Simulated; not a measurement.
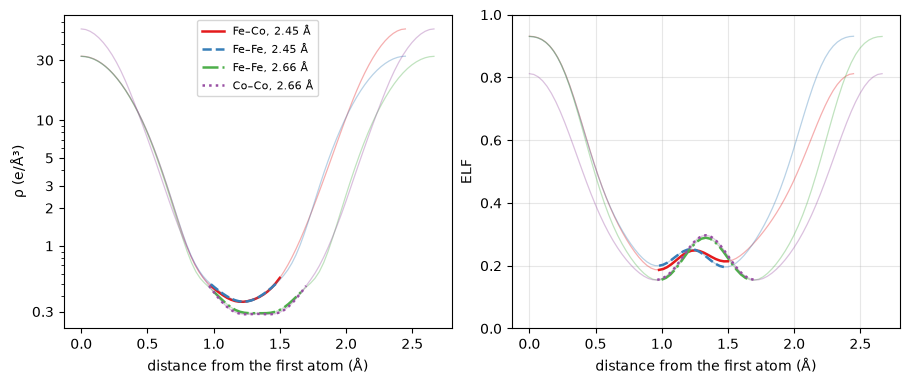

Figure 1: Fe3Co. Valence pseudo-density and electron localisation function along straight lines between neighbouring atoms. Thin, pale parts lie inside the atomic spheres.

Space group P4/mmm; a structure from a database of computed crystals, not necessarily the ambient phase; computed pressure about −13 GPa in this cell; the SCF solution may not be the lowest one; PAW files of the earlier set (soft_1); spin-polarised.

Computed with DFT LDA, scalar-relativistic, plane waves, PAW.

Core electrons are frozen (PAW), and the valence fields are smoothed inside the atomic spheres.

Input

```
crystal:
  lattice:
    - [4.1085, 0.0, 0.0]
    - [0.0, 4.1085, 0.0]
    - [0.0, 0.0, 2.6642]
  atoms:
    - { symbol: Fe, position: [0.5, 0.5, 0.0], spin: 2.34 }
    - { symbol: Fe, position: [0.5, 0.0, 0.5], spin: 2.66 }
    - { symbol: Fe, position: [0.0, 0.5, 0.5], spin: 2.66 }
    - { symbol: Co, position: [0.0, 0.0, 0.0], spin: 1.9 }
basis:
  ecutwfc: 520.0
kpoints:
  mp_grid: { grid: [10, 10, 14] }
hamiltonian:
  xc: lda
  pseudopotentials: { kind: paw, paw: { folder: soft_1 } }
scf:
  occupations: { method: gaussian, width: 0.15 }
output:
  forces: true
  stress: true
  eigenvalues: true
  populations: true
  write_density: true
  write_potential: true
  elf: true
  volumetric_format: npy
magnetization:
  spin_polarized: true
```

Command:

```sh
dft run input.yaml --threads 4 --pin off --max-ram 8192MiB --backend cpu --events-out ev --progress --plain --runs-dir out
```

Below, planes, directions and counts refer to the conventional cell (a = 4.11 Å, b = 4.11 Å, c = 2.66 Å, α = 90.00°, β = 90.00°, γ = 90.00°).

What can be read from the curves?

Fe–Co (2.45 Å): ρ is about 0.36 e/Å³ halfway; the ELF is about 0.25 at the midpoint (no shared electron pair shows on this line).
Fe–Fe (2.45 Å): ρ is about 0.36 e/Å³ halfway; the ELF is about 0.25 at the midpoint (no shared electron pair shows on this line).
Fe–Fe (2.66 Å): ρ is about 0.29 e/Å³ halfway; the ELF is about 0.30 at the midpoint: no localised pair shows between them.
Co–Co (2.66 Å): ρ at the midpoint is about 0.29 e/Å³; the ELF is about 0.30 at the midpoint: no shared electron pair shows on this line.

Cost: the LDA single point behind this (4 atoms in its input) took 27 s of wall time on 4 threads of Intel Xeon Platinum 8259CL (Skylake/Cascade Lake), with a peak memory of 0.98 GiB. The host was shared, and the program was a development build.
